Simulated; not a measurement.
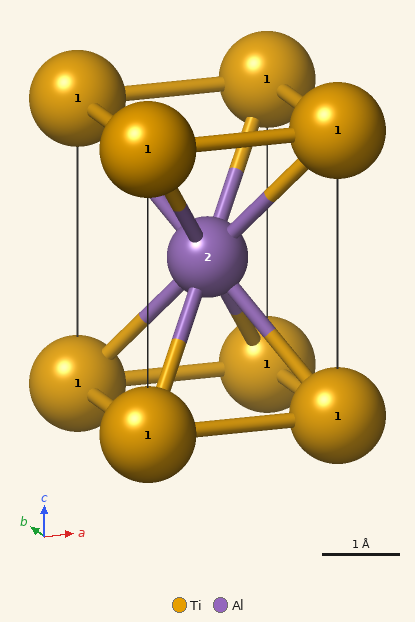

Figure 1. The input geometry (ball-and-stick view of the cell of the calculation, seen slightly off an axis; atoms are numbered from 1 in the order of the input). Near neighbours in the crystal (not all of them lie inside the picture): Ti has 8 Al at 2.70 Å and 4 Ti at 2.66 Å; Al has 4 Al at 2.66 Å and 8 Ti at 2.70 Å.

## TiAl: single-point calculation

System: TiAl (P4/mmm, 2 atoms in the cell).
Method: DFT PBEsol, scalar-relativistic, plane waves, PAW, no spin polarisation.

The structure derives from an entry of the Crystallography Open Database. Figures and captions count atoms from 1; the log counts them from 0 in places.

Output:
```
Engine: dft, x86_64-unknown-linux-gnu
Pseudopotentials: kind: paw
Pseudopotential: Ti, paw, valence charge 12, recommended cutoff 420 eV (normal), Ti.paw
Pseudopotential: Al, paw, valence charge 3, recommended cutoff 420 eV (normal), Al.paw
Functional definition: PBEsol
  exchange = pbesol_x
  correlation = pbesol_c
Crystal: 2 atoms, lattice volume = 27.408 Å³
Basis set: ecut = 520 eV, 707 PW (Γ), exchange–correlation on 40×40×60 points (8 copies of the dense FFT grid, shifted against one another)
Bands: 12, of which v1, the nominal top of the filled ones, is band 8 counted from 1 (7 counted from 0)
Symmetry: 16 space group operations
Space group: P4/mmm (ITA 123), of the structure as read, at distance tolerance 3.0e-5 Å
k-points: 315 of 3072
Non-local potential: Ti, projectors of the file, l = 0: 3, l = 1: 2, l = 2: 3, l = 3: 1
Non-local potential: Al, projectors of the file, l = 0: 2, l = 1: 2, l = 2: 1
PAW form: soft (Blöchl's): semilocal exchange-correlation on the pseudo side does not see the compensation charge
PAW frozen core: Ti, regenerated for the run's functional, and the local potential with it (the file was generated under x = pbe(κ = 0.804, μ = 0.2195149727645171), c = pbe(β = 0.06672455060314922))
PAW frozen core: Al, regenerated for the run's functional, and the local potential with it (the file was generated under x = pbe(κ = 0.804, μ = 0.2195149727645171), c = pbe(β = 0.06672455060314922))
PAW one-centre angular grid: Ti, 590 points (default); XC on 64 Gauss nodes
PAW one-centre angular grid: Al, 110 points (default); XC on 64 Gauss nodes
Initial density: superposition of atomic densities (neutral atoms: chi_scale 0, normalization atom), corrected by the library's trained network
Initial wavefunctions: pseudopotential atomic-orbital guess
Functional: x = pbesol(κ = 0.804, μ = 0.12345679012345678), c = pbesol(β = 0.046)
SCF iter   1: F=—  HF=-2999.023709 eV  |F-HF|=—  |Δ(HF+E_count)|=         —  Δρ=5.59e-3  dr2=9.98e-3  ethr=1.77e-3  ⟨swp⟩=4.9  Hψ=18909  notcnv=0
preconditioner: auto → none  [metal: Δε(μ)=0.015 eV  Ē_g=6.079 eV  σ=0.150 eV  W_gap=0.06  n_scr=6 (ndim 8)  ℏωp=18.8 eV  f_vac=0.000  D(μ)=1.63/eV (n_scr^D=16)  sad-step TF]
SCF iter   2: F=—  HF=-2999.021723 eV  |F-HF|=—  |Δ(HF+E_count)|=   1.99e-3  Δρ=3.17e-3  dr2=5.39e-3  ethr=6.65e-5  ⟨swp⟩=1.0  Hψ=6300  notcnv=0
SCF iter   3: F=—  HF=-2999.020431 eV  |F-HF|=—  |Δ(HF+E_count)|=   1.29e-3  Δρ=5.64e-4  dr2=9.18e-5  ethr=3.59e-5  ⟨swp⟩=2.2  Hψ=4656  notcnv=0
SCF iter   4: F=—  HF=-2999.020380 eV  |F-HF|=—  |Δ(HF+E_count)|=   5.14e-5  Δρ=1.19e-4  dr2=4.30e-6  ethr=6.12e-7  ⟨swp⟩=2.0  Hψ=4859  notcnv=0
iter 5 did not close the SCF: its close was put off for the readings that it lacked (scf_convergence_deferred on its scf_iter line)
SCF iter   5: F=-2999.020380 eV  HF=-2999.020380 eV  |F-HF|=4.22e-9  |Δ(HF+E_count)|=   2.45e-7  Δρ=1.92e-5  dr2=5.95e-8  ethr=2.87e-8  ⟨swp⟩=1.9  Hψ=4341  notcnv=0
SCF iter   6: F=-2999.020380 eV  HF=-2999.020380 eV  |F-HF|=1.67e-10  |Δ(HF+E_count)|=   1.87e-8  Δρ=2.01e-6  dr2=6.38e-10  ethr=3.97e-10  ⟨swp⟩=5.3  Hψ=18182  notcnv=0
SCF 1 converged in 6 iterations: F = -2999.020380 eV  dr2 = 6.38e-10
  greatest PAW one-centre occupation: 0.999 electrons in one spin orbital (limit 2), on the Ti atom at site 0 (counted from 0), in its partial waves of l = 0
```

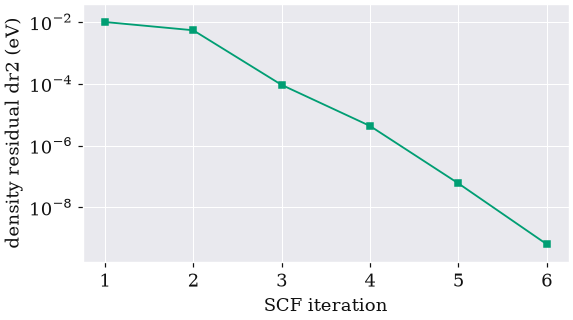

Figure 2. Convergence of the self-consistent field: density residual dr2 against the SCF iteration. The residual falls at every step.

```
SCF converged after 6 iterations
Free energy (F): -2999.020380 eV
Harris-Foulkes:  -2999.020380 eV  (|F-HF|=1.67e-10)
Internal energy: -2999.001839 eV  (E = F + TS)
E sigma→0 (E₀):  -2999.011109 eV
Entropy (-TS):   -0.018541 eV (-9.270 meV/atom)
Fermi energy:    13.232623 eV
--- Per-component energies (eV) ---
  E_band       = -128.261790
  E_kinetic    = 304.039506
  E_local      = -999.579315  (includes V_loc(G=0)·N_el)
  E_nonlocal   = 21.654288
  E_hartree    = 438.515795
  E_xc         = -139.400328
  E_vxc        = -154.953072  (∫ρ·V_xc dr)
  E_paw        = -1479.006739  (= ΣΔE_a)
  E_vpaw       = -176.454254  (= ΣTr[D̂ρ^β])
  E_aug_tail   = 0.000050  (compensation charges beyond the density's cutoff)
  E_ewald      = -1145.383619
  E_core_change = 0.158523  (= ΣΔE_core)
  E_smearing   = -0.018541  (= −TS)
  E_closure    = -0.000000  (closes the sum)
  Σ components = -2999.020380   (vs F -2999.020380, Δ=0.00e0)
--- Forces (eV/Å), atoms counted from 1 ---
  atom   1  Ti    -0.00000000     0.00000000     0.00000000
  atom   2  Al     0.00000000     0.00000000     0.00000000
  max |Σ_I F_I| component: 1.48e-32 eV/Å
--- Stress (GPa, compression-positive) ---
       22.612483       0.000000       0.000000
        0.000000      22.612483       0.000000
        0.000000       0.000000      21.322246
  P = ⅓ Tr σ = 22.1824 GPa (221.824 kbar)
--- Band table (eV; the first three rows and the last of 315) ---
  k-point 0: bands = ["-42.7528", "-19.2903", "-18.6650", "-18.6650", "3.4289", "10.9638", "12.1258", "12.9682", "15.9055", "15.9055", "17.3386", "20.5829"]
  k-point 1: bands = ["-42.7527", "-19.2928", "-18.6649", "-18.6649", "3.5030", "10.7157", "12.1386", "13.0714", "15.8761", "15.8761", "17.3397", "20.7642"]
  k-point 2: bands = ["-42.7524", "-19.2997", "-18.6648", "-18.6648", "3.7203", "10.1094", "12.1742", "13.2839", "15.7982", "15.7982", "17.3427", "21.2456"]
  k-point 314: bands = ["-42.5151", "-19.3815", "-19.3815", "-19.0958", "10.1091", "10.6100", "10.6100", "15.8447", "15.9767", "16.1062", "18.2406", "18.2406"]
```

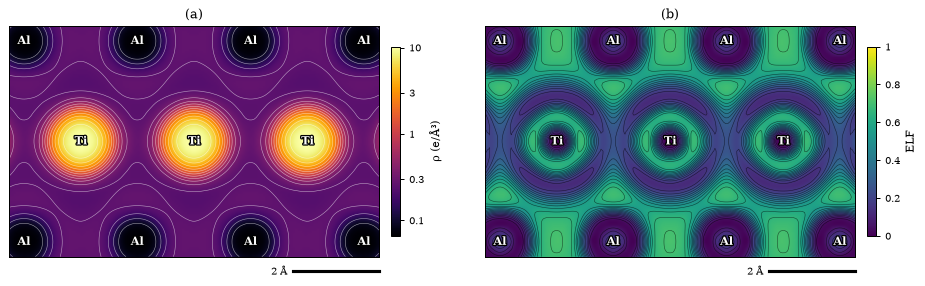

Figure 3. (a) valence electron density; (b) electron localisation function on the (101) plane of the conventional cell. The plane passes through Ti and Al nuclei. Al–Al (2.66 Å): the density is about 0.27 e/Å³ at the midpoint; the ELF peaks at about 0.70 between the atoms. Ti–Ti (2.66 Å): ρ is about 0.28 e/Å³ halfway; the ELF is about 0.25 at the midpoint (no shared electron pair). Ti–Al (2.70 Å): ρ at the midpoint is about 0.25 e/Å³; the ELF is about 0.35 at the midpoint, which marks metallic bonding. Away from the nuclei the density in this plane falls to 0.23 e/Å³ at its lowest. The strong features right at Ti lie inside the PAW spheres (semicore, d or f shells) and say nothing about bonding. The fields are those of the smooth PAW valence density.

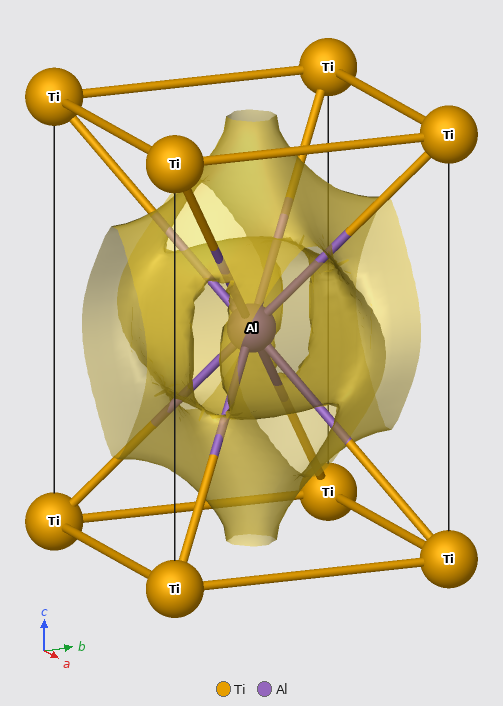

Figure 4. Isosurface of the ELF at 0.55 (yellow), seen slightly off an axis. Only the valence region is drawn (cores and ρ < 0.01 e/Å³ removed). Sticks mark near contacts. The outline is the cell set on symmetry axes. The ELF exceeds this value in one network that runs through the whole crystal, counted in one cell of 2 atoms. Profiles from the grid: Al–Al (2.66 Å): the ELF peaks at about 0.70 between the atoms. Ti–Ti (2.66 Å): the ELF is about 0.25 at the midpoint (no shared electron pair).

This output came from the following input.

The input:
```yaml
crystal:
  lattice:
    - [2.6553, 0.0, 0.0]
    - [0.0, 2.6553, 0.0]
    - [0.0, 0.0, 3.8873]
  atoms:
    - { symbol: Ti, position: [0.0, 0.0, 0.0] }
    - { symbol: Al, position: [0.5, 0.5, 0.5] }
basis:
  ecutwfc: 520.0
kpoints:
  mp_grid: { grid: [16, 16, 12] }
hamiltonian:
  xc: pbesol
scf:
  occupations: { method: gaussian, width: 0.15 }
output:
  forces: true
  stress: true
  eigenvalues: true
  write_density: true
  write_potential: true
  elf: true
  volumetric_format: npy
```

Launched with:
```bash
dft run input.yaml --threads 1 --pin off --max-ram 2048MiB --backend cpu --events-out ev --progress --plain --runs-dir out
```

Results in brief:

- outcome: converged
- space group (tolerance 0.01 Å): P4/mmm (123)
- electrons treated: 15
- free energy: −2999.0204 eV
- Fermi energy: 13.233 eV
- gap on the k-point mesh: none (metallic)
- pressure: 22.18 GPa
- largest force (length of the vector): under 0.001 eV/Å
- hardware: 1 thread of Intel Xeon (Granite Rapids), 32 GiB of memory available, shared host
- wall time: 4.2 s
- peak memory: 0.46 GiB

Notes:

The cell is under a pressure of 22 GPa at this level, so it is not at its equilibrium volume.
